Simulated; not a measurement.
**Ag (fcc): from the first guess to the electronic structure**

Task: find the zero-pressure cell of Ag (fcc) and describe its electrons. The run doesn't test whether this is the element's stable form.

Computed with an electronic-structure code (DFT r²SCAN, scalar-relativistic, plane waves, PAW (the target; the first runs use scalar-relativistic PBE), unless a step's input says otherwise).

**What was measured.**

“Chemical Reactivity of Supported ZnO Clusters: Undercoordinated Zinc and Oxygen Atoms as Active Sites”, 2020, pmc:7756222 quotes, for a bulk crystal of Ag: lattice constant a 4.0857 Å.

The results are compared with them further down.

**1. Starting point**

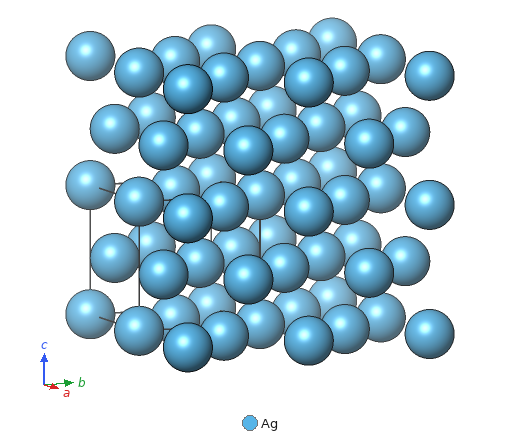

Start, viewed slightly off an axis; silver blue. 2×2×2 cells are drawn. Atoms on the faces are drawn again on the opposite ones. The cell drawn here is the conventional one.

As a file:

```xyz
1
Lattice="0.0000 2.0450 2.0450 2.0450 0.0000 2.0450 2.0450 2.0450 0.0000" Properties=species:S:1:pos:R:3 pbc="T T T"
Ag    0.0000    0.0000    0.0000
```

**2. The first run (PBE, 8×8×8 mesh)**

File input.yaml:

```yaml
crystal:
  lattice:
    - [0.0, 2.045, 2.045]
    - [2.045, 0.0, 2.045]
    - [2.045, 2.045, 0.0]
  atoms:
    - { symbol: Ag, position: [0.0, 0.0, 0.0] }
basis:
  ecutwfc: 420
  ecutrho_ratio: 4
kpoints:
  mp_grid: { grid: [8, 8, 8] }
hamiltonian:
  xc: pbe
scf:
  occupations: { method: gaussian, width: 0.05 }
output:
  forces: true
  stress: true
  eigenvalues: true
```

The log of the run (excerpt; [...] marks lines left out):

```text
Warning: RAYON_NUM_THREADS=2 ignored (pool sized by the plan → 2); use --threads N
[...]
Pseudopotentials: kind: paw
Pseudopotential: Ag, paw, valence charge 19, recommended cutoff 420 eV (normal), Ag.paw
Functional definition: PBE
[...]
Crystal: 1 atoms, lattice volume = 17.104 Å³
Basis set: ecut = 420 eV, 331 PW (Γ), exchange–correlation on 40×40×40 points (8 copies of the dense FFT grid, shifted against one another)
Bands: 14, of which v1, the nominal top of the filled ones, is band 10 counted from 1 (9 counted from 0)
Symmetry: 48 space group operations
Space group: Fm-3m (ITA 225), of the structure as read, at distance tolerance 2.6e-5 Å
k-points: 29 of 512
[...]
SCF iter   1: F=—  HF=-7590.513449 eV  |F-HF|=—  |Δ(HF+E_count)|=         —  Δρ=1.02e-3  dr2=7.97e-5  ethr=1.77e-3  ⟨swp⟩=4.4  Hψ=2056  notcnv=0
[...]
SCF iter   6: F=-7590.513678 eV  HF=-7590.513678 eV  |F-HF|=8.59e-10  |Δ(HF+E_count)|=   9.32e-8  Δρ=2.77e-6  dr2=4.82e-10  ethr=1.73e-10  ⟨swp⟩=2.9  Hψ=1402  notcnv=0
[...]
SCF converged after 6 iterations
Free energy (F): -7590.513678 eV
[...]
E sigma→0 (E₀):  -7590.512919 eV
Entropy (-TS):   -0.001517 eV (-1.517 meV/atom)
Fermi energy:    17.069432 eV
[...]
--- Forces (eV/Å), atoms counted from 1 ---
  atom   1  Ag    -0.00000000     0.00000000     0.00000000
[...]
--- Stress (GPa, compression-positive) ---
        4.896080      -0.000000       0.000000
       -0.000000       4.896080       0.000000
       -0.000000      -0.000000       4.896080
  P = ⅓ Tr σ = 4.8961 GPa (48.961 kbar)
--- Band table (eV; the first three rows and the last of 29) ---
  k-point 0: bands = ["-74.6519", "-38.0448", "-38.0448", "-38.0448", "9.5359", "12.5260", "12.5260", "12.5260", "13.5599", "13.5599", "33.1744", "36.7363", "36.7363", "36.7363"]
[...]
```

Run time: 0.54 s. Hardware: 2 threads of an Arm CPU, shared host; peak memory 0.25 GiB.

In short: volume 17.104 Å³/atom, pressure 4.90 GPa, a metal on this mesh.

**3. Stepping to 17.663 Å³/atom (PBE, 8×8×8 mesh)**

Changes to input.yaml since step 2:

```diff
@@ -2,5 +2,5 @@
   lattice:
-    - [0.0, 2.045, 2.045]
-    - [2.045, 0.0, 2.045]
-    - [2.045, 2.045, 0.0]
+    - [0.0, 2.0670121748, 2.0670121748]
+    - [2.0670121748, 0.0, 2.0670121748]
+    - [2.0670121748, 2.0670121748, 0.0]
   atoms:
```

The log of the run (excerpt; [...] marks lines left out):

```text
Warning: RAYON_NUM_THREADS=2 ignored (pool sized by the plan → 2); use --threads N
[...]
[... 3 set-up lines as earlier in the session ...]
[...]
Crystal: 1 atoms, lattice volume = 17.663 Å³
Basis set: ecut = 420 eV, 331 PW (Γ), exchange–correlation on 40×40×40 points (8 copies of the dense FFT grid, shifted against one another)
Bands: 14, of which v1, the nominal top of the filled ones, is band 10 counted from 1 (9 counted from 0)
[... 2 set-up lines as earlier in the session ...]
k-points: 29 of 512
[...]
SCF iter   1: F=—  HF=-7590.524212 eV  |F-HF|=—  |Δ(HF+E_count)|=         —  Δρ=8.96e-4  dr2=4.97e-5  ethr=1.77e-3  ⟨swp⟩=4.6  Hψ=2055  notcnv=0
[...]
SCF iter   6: F=-7590.524455 eV  HF=-7590.524455 eV  |F-HF|=1.82e-12  |Δ(HF+E_count)|=  1.20e-10  Δρ=3.40e-7  dr2=1.31e-11  ethr=4.61e-12  ⟨swp⟩=2.1  Hψ=1257  notcnv=0
[...]
SCF converged after 6 iterations
Free energy (F): -7590.524455 eV
[...]
E sigma→0 (E₀):  -7590.523689 eV
Entropy (-TS):   -0.001533 eV (-1.533 meV/atom)
Fermi energy:    16.334934 eV
[...]
--- Forces (eV/Å), atoms counted from 1 ---
  atom   1  Ag    -0.00000000     0.00000000     0.00000000
[...]
--- Stress (GPa, compression-positive) ---
        1.419637      -0.000000      -0.000000
       -0.000000       1.419637      -0.000000
       -0.000000      -0.000000       1.419637
  P = ⅓ Tr σ = 1.4196 GPa (14.196 kbar)
--- Band table (eV; the first three rows and the last of 29) ---
  k-point 0: bands = ["-75.2866", "-38.6896", "-38.6896", "-38.6896", "9.0525", "11.9230", "11.9230", "11.9230", "12.8993", "12.8993", "32.3936", "35.7716", "35.7716", "35.7716"]
[...]
```

It took 0.55 s on 2 threads of an Arm CPU, shared host; peak memory 0.25 GiB.

Read off: volume 17.663 Å³/atom, pressure 1.42 GPa, metallic.

**4. Next volume: 17.922 Å³/atom (PBE, 8×8×8 mesh)**

Changes to input.yaml since step 3:

```diff
@@ -2,5 +2,5 @@
   lattice:
-    - [0.0, 2.0670121748, 2.0670121748]
-    - [2.0670121748, 0.0, 2.0670121748]
-    - [2.0670121748, 2.0670121748, 0.0]
+    - [0.0, 2.0770818533, 2.0770818533]
+    - [2.0770818533, 0.0, 2.0770818533]
+    - [2.0770818533, 2.0770818533, 0.0]
   atoms:
```

The log of the run (excerpt; [...] marks lines left out):

```text
Warning: RAYON_NUM_THREADS=2 ignored (pool sized by the plan → 2); use --threads N
[...]
[... 3 set-up lines as earlier in the session ...]
[...]
Crystal: 1 atoms, lattice volume = 17.922 Å³
Basis set: ecut = 420 eV, 339 PW (Γ), exchange–correlation on 40×40×40 points (8 copies of the dense FFT grid, shifted against one another)
Bands: 14, of which v1, the nominal top of the filled ones, is band 10 counted from 1 (9 counted from 0)
[... 2 set-up lines as earlier in the session ...]
k-points: 29 of 512
[...]
SCF iter   1: F=—  HF=-7590.525417 eV  |F-HF|=—  |Δ(HF+E_count)|=         —  Δρ=9.10e-4  dr2=6.13e-5  ethr=1.77e-3  ⟨swp⟩=4.6  Hψ=2051  notcnv=0
[...]
SCF iter   6: F=-7590.525664 eV  HF=-7590.525664 eV  |F-HF|=7.73e-10  |Δ(HF+E_count)|=   8.96e-8  Δρ=2.73e-6  dr2=5.39e-10  ethr=1.69e-10  ⟨swp⟩=2.9  Hψ=1398  notcnv=0
[...]
SCF converged after 6 iterations
Free energy (F): -7590.525664 eV
[...]
E sigma→0 (E₀):  -7590.524889 eV
Entropy (-TS):   -0.001549 eV (-1.549 meV/atom)
Fermi energy:    16.014174 eV
[...]
--- Forces (eV/Å), atoms counted from 1 ---
  atom   1  Ag    -0.00000000     0.00000000    -0.00000000
[...]
--- Stress (GPa, compression-positive) ---
        0.115067      -0.000000      -0.000000
       -0.000000       0.115067       0.000000
       -0.000000       0.000000       0.115067
  P = ⅓ Tr σ = 0.1151 GPa (1.151 kbar)
--- Band table (eV; the first three rows and the last of 29) ---
  k-point 0: bands = ["-75.5644", "-38.9719", "-38.9719", "-38.9719", "8.8395", "11.6577", "11.6577", "11.6577", "12.6089", "12.6089", "32.0438", "35.3392", "35.3392", "35.3392"]
[...]
```

Wall time 0.61 s (2 threads of an Arm CPU, shared host); peak memory 0.25 GiB.

In short: volume 17.922 Å³/atom, pressure 0.12 GPa, a metal on this mesh.

**5. First run at r²SCAN**

Changes to input.yaml since step 4:

```diff
@@ -8,8 +8,8 @@
 basis:
-  ecutwfc: 420
+  ecutwfc: 500
   ecutrho_ratio: 4
 kpoints:
-  mp_grid: { grid: [8, 8, 8] }
+  mp_grid: { grid: [18, 18, 18] }
 hamiltonian:
-  xc: pbe
+  xc: r2scan
 scf:
```

The log of the run (excerpt; [...] marks lines left out):

```text
Warning: RAYON_NUM_THREADS=2 ignored (pool sized by the plan → 2); use --threads N
[...]
[... 1 set-up line as earlier in the session ...]
Pseudopotential: Ag, paw, valence charge 19, recommended cutoff 500 eV (meta_gga), Ag.paw
Functional definition: r2SCAN
[...]
Crystal: 1 atoms, lattice volume = 17.922 Å³
Basis set: ecut = 500 eV, 459 PW (Γ), exchange–correlation on 96×96×96 points (64 copies of the dense FFT grid, shifted against one another)
Bands: 14, of which v1, the nominal top of the filled ones, is band 10 counted from 1 (9 counted from 0)
[... 2 set-up lines as earlier in the session ...]
k-points: 195 of 5832
[...]
SCF iter   1: F=—  HF=-7603.944430 eV  |F-HF|=—  |Δ(HF+E_count)|=         —  Δρ=1.08e-2  dr2=1.95e-2  dr2_τ=5.80e-4  ethr=1.77e-3  ⟨swp⟩=4.8  Hψ=14067  notcnv=0
[...]
SCF iter   6: F=-7603.940577 eV  HF=-7603.940577 eV  |F-HF|=1.91e-9  |Δ(HF+E_count)|=   1.04e-8  Δρ=6.02e-6  dr2=4.31e-9  dr2_τ=2.43e-10  ethr=5.26e-10  ⟨swp⟩=5.9  Hψ=11756  notcnv=0
[...]
SCF converged after 6 iterations
Free energy (F): -7603.940577 eV
[...]
E sigma→0 (E₀):  -7603.940384 eV
Entropy (-TS):   -0.000387 eV (-0.387 meV/atom)
Fermi energy:    16.231241 eV
[...]
--- Forces (eV/Å), atoms counted from 1 ---
  atom   1  Ag    -0.00000000    -0.00000000    -0.00000000
[...]
--- Stress (GPa, compression-positive) ---
       -3.410535      -0.000000       0.000000
        0.000000      -3.410535       0.000000
       -0.000000      -0.000000      -3.410535
  P = ⅓ Tr σ = -3.4105 GPa (-34.105 kbar)
--- Band table (eV; the first three rows and the last of 195) ---
  k-point 0: bands = ["-78.2954", "-40.8378", "-40.8378", "-40.8378", "8.6807", "11.2789", "11.2789", "11.2789", "12.2310", "12.2310", "32.5268", "35.9965", "35.9965", "35.9965"]
[...]
```

Wall time 5 s (2 threads of an Arm CPU, shared host); peak memory 0.38 GiB.

Read off: volume 17.922 Å³/atom, pressure -3.41 GPa, no gap.

**6. Stepping to 17.515 Å³/atom**

Changes to input.yaml since step 5:

```diff
@@ -2,5 +2,5 @@
   lattice:
-    - [0.0, 2.0770818533, 2.0770818533]
-    - [2.0770818533, 0.0, 2.0770818533]
-    - [2.0770818533, 2.0770818533, 0.0]
+    - [0.0, 2.0612188784, 2.0612188784]
+    - [2.0612188784, 0.0, 2.0612188784]
+    - [2.0612188784, 2.0612188784, 0.0]
   atoms:
```

The log of the run (excerpt; [...] marks lines left out):

```text
Warning: RAYON_NUM_THREADS=2 ignored (pool sized by the plan → 2); use --threads N
[...]
[... 3 set-up lines as earlier in the session ...]
[...]
Crystal: 1 atoms, lattice volume = 17.515 Å³
Basis set: ecut = 500 eV, 459 PW (Γ), exchange–correlation on 96×96×96 points (64 copies of the dense FFT grid, shifted against one another)
Bands: 14, of which v1, the nominal top of the filled ones, is band 10 counted from 1 (9 counted from 0)
[... 2 set-up lines as earlier in the session ...]
k-points: 195 of 5832
[...]
SCF iter   1: F=—  HF=-7603.950298 eV  |F-HF|=—  |Δ(HF+E_count)|=         —  Δρ=1.08e-2  dr2=1.91e-2  dr2_τ=5.73e-4  ethr=1.77e-3  ⟨swp⟩=4.7  Hψ=14050  notcnv=0
[...]
SCF iter   6: F=-7603.946726 eV  HF=-7603.946726 eV  |F-HF|=7.68e-9  |Δ(HF+E_count)|=   2.33e-7  Δρ=6.30e-6  dr2=4.91e-9  dr2_τ=3.79e-10  ethr=5.26e-10  ⟨swp⟩=5.9  Hψ=11624  notcnv=0
[...]
SCF converged after 6 iterations
Free energy (F): -7603.946726 eV
[...]
E sigma→0 (E₀):  -7603.946535 eV
Entropy (-TS):   -0.000381 eV (-0.381 meV/atom)
Fermi energy:    16.715930 eV
[...]
--- Forces (eV/Å), atoms counted from 1 ---
  atom   1  Ag    -0.00000000     0.00000000    -0.00000000
[...]
--- Stress (GPa, compression-positive) ---
       -1.366938       0.000000      -0.000000
       -0.000000      -1.366938      -0.000000
       -0.000000      -0.000000      -1.366938
  P = ⅓ Tr σ = -1.3669 GPa (-13.669 kbar)
--- Band table (eV; the first three rows and the last of 195) ---
  k-point 0: bands = ["-77.8546", "-40.3896", "-40.3896", "-40.3896", "9.0102", "11.6983", "11.6983", "11.6983", "12.6910", "12.6910", "33.0804", "36.6885", "36.6885", "36.6885"]
[...]
```

It took 4.9 s on 2 threads of an Arm CPU, shared host; peak memory 0.38 GiB.

Read off: volume 17.515 Å³/atom, pressure -1.37 GPa, a metal on this mesh.

**7. Volume 17.269 Å³/atom**

Changes to input.yaml since step 6:

```diff
@@ -2,5 +2,5 @@
   lattice:
-    - [0.0, 2.0612188784, 2.0612188784]
-    - [2.0612188784, 0.0, 2.0612188784]
-    - [2.0612188784, 2.0612188784, 0.0]
+    - [0.0, 2.0515168264, 2.0515168264]
+    - [2.0515168264, 0.0, 2.0515168264]
+    - [2.0515168264, 2.0515168264, 0.0]
   atoms:
```

The log of the run (excerpt; [...] marks lines left out):

```text
Warning: RAYON_NUM_THREADS=2 ignored (pool sized by the plan → 2); use --threads N
[...]
[... 3 set-up lines as earlier in the session ...]
[...]
Crystal: 1 atoms, lattice volume = 17.269 Å³
Basis set: ecut = 500 eV, 411 PW (Γ), exchange–correlation on 96×96×96 points (64 copies of the dense FFT grid, shifted against one another)
Bands: 14, of which v1, the nominal top of the filled ones, is band 10 counted from 1 (9 counted from 0)
[... 2 set-up lines as earlier in the session ...]
k-points: 195 of 5832
[...]
SCF iter   1: F=—  HF=-7603.951133 eV  |F-HF|=—  |Δ(HF+E_count)|=         —  Δρ=1.09e-2  dr2=1.88e-2  dr2_τ=5.74e-4  ethr=1.77e-3  ⟨swp⟩=4.7  Hψ=14078  notcnv=0
[...]
SCF iter   6: F=-7603.947757 eV  HF=-7603.947757 eV  |F-HF|=1.04e-8  |Δ(HF+E_count)|=   2.41e-7  Δρ=7.01e-6  dr2=5.84e-9  dr2_τ=3.88e-10  ethr=5.26e-10  ⟨swp⟩=5.9  Hψ=11674  notcnv=0
[...]
SCF converged after 6 iterations
Free energy (F): -7603.947757 eV
[...]
E sigma→0 (E₀):  -7603.947576 eV
Entropy (-TS):   -0.000360 eV (-0.360 meV/atom)
Fermi energy:    17.024636 eV
[...]
--- Forces (eV/Å), atoms counted from 1 ---
  atom   1  Ag    -0.00000000     0.00000000    -0.00000000
[...]
--- Stress (GPa, compression-positive) ---
        0.048653       0.000000       0.000000
        0.000000       0.048653       0.000000
        0.000000       0.000000       0.048653
  P = ⅓ Tr σ = 0.0487 GPa (0.487 kbar)
--- Band table (eV; the first three rows and the last of 195) ---
  k-point 0: bands = ["-77.5775", "-40.1078", "-40.1078", "-40.1078", "9.2178", "11.9615", "11.9615", "11.9615", "12.9799", "12.9799", "33.4258", "37.1187", "37.1187", "37.1187"]
[...]
```

It took 5 s on 2 threads of an Arm CPU, shared host; peak memory 0.37 GiB.

This gives: volume 17.269 Å³/atom, pressure 0.05 GPa, metallic.

**8. Pressure against volume so far**

| step | level | mesh | relaxed | volume (Å³/atom) | pressure (GPa) |
| --- | --- | --- | --- | --- | --- |
| 2 | PBE | 8×8×8 | nothing | 17.104 | 4.90 |
| 3 | PBE | 8×8×8 | nothing | 17.663 | 1.42 |
| 4 | PBE | 8×8×8 | nothing | 17.922 | 0.12 |
| 5 | r²SCAN | 18×18×18 | nothing | 17.922 | -3.41 |
| 6 | r²SCAN | 18×18×18 | nothing | 17.515 | -1.37 |
| 7 | r²SCAN | 18×18×18 | nothing | 17.269 | 0.05 |

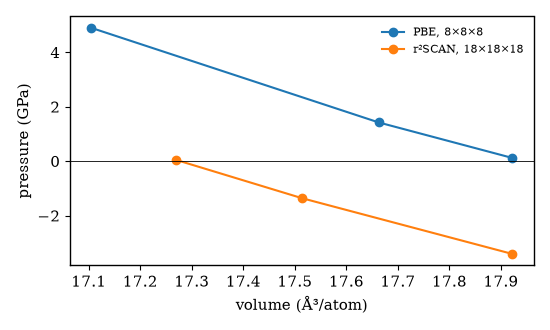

Pressure against volume, run by run.

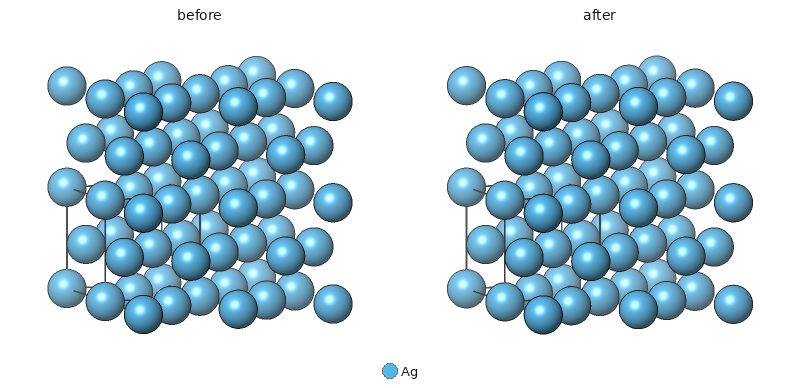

The structure before (left) and after (right), at one scale. Drawn in the start's conventional cell.

How the cell compares, before and after:

| cell as typed | before | after | change |
| --- | --- | --- | --- |
| a (Å) | 2.892 | 2.901 | +0.3 % |
| b (Å) | 2.892 | 2.901 | +0.3 % |
| c (Å) | 2.892 | 2.901 | +0.3 % |
| volume (Å³/atom) | 17.104 | 17.269 | +1.0 % |
| shortest distance (Å) | 2.892 | 2.901 | +0.3 % |
| space group | Fm-3m | Fm-3m | same |

(Part 1 of 2 ends here.)
